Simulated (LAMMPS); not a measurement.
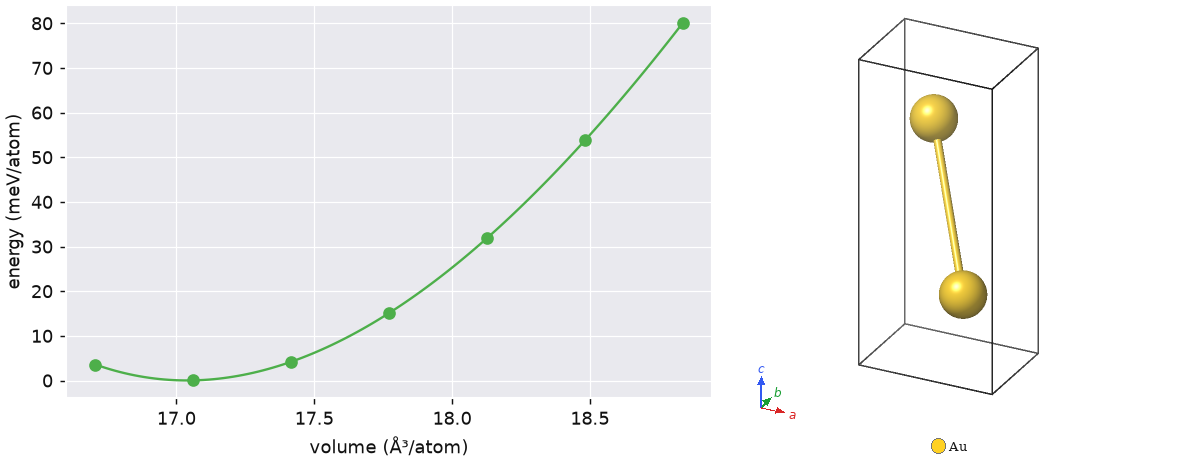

The picture above shows the energy against volume for Au, space group P6_3/mmc (No. 194). The conventional cell is drawn beside the plot.

Starting cell:
```yaml
crystal:
  lattice:
    - [2.90000, 0.00000, 0.00000]
    - [-1.45000, 2.51147, 0.00000]
    - [0.00000, 0.00000, 4.88000]
  atoms:
    - { symbol: Au, position: [0.66667, 0.33333, 0.25000] }
    - { symbol: Au, position: [0.33333, 0.66667, 0.75000] }
```

How it was computed, with LAMMPS 22 Jul 2025 update 4: interatomic potential or force field; energies at scaled volumes of the given cell, shape and fractions fixed unless a setting frees them, counted from the fit's minimum, third-order Birch-Murnaghan fit. All runs: no spin-orbit coupling.

- method: EAM
- potentials: Zhou04_create_eam

From this curve and the settings, what does the calculation give for the pressure at the same points?

The pressure falls from 3.47 GPa at volume 16.70 Å³/atom to −12.76 GPa at 18.84 Å³/atom, and changes sign near 17.04 Å³/atom.

```json
{"volume (Å³/atom)": "16.70", "pressure (GPa)": "3.47"}
{"volume (Å³/atom)": "17.06", "pressure (GPa)": "-0.20"}
{"volume (Å³/atom)": "17.42", "pressure (GPa)": "-3.46"}
{"volume (Å³/atom)": "17.77", "pressure (GPa)": "-6.31"}
{"volume (Å³/atom)": "18.13", "pressure (GPa)": "-8.78"}
{"volume (Å³/atom)": "18.48", "pressure (GPa)": "-10.92"}
{"volume (Å³/atom)": "18.84", "pressure (GPa)": "-12.76"}
```

Keep in mind: shape and atomic fractions are frozen while scaling, which makes layered, chain and framework solids too stiff.

A run of the LAMMPS calculation behind this took 0.12 s of wall time on one thread of AMD EPYC 9R45 (Zen 5). The host was shared, so the time is rough.
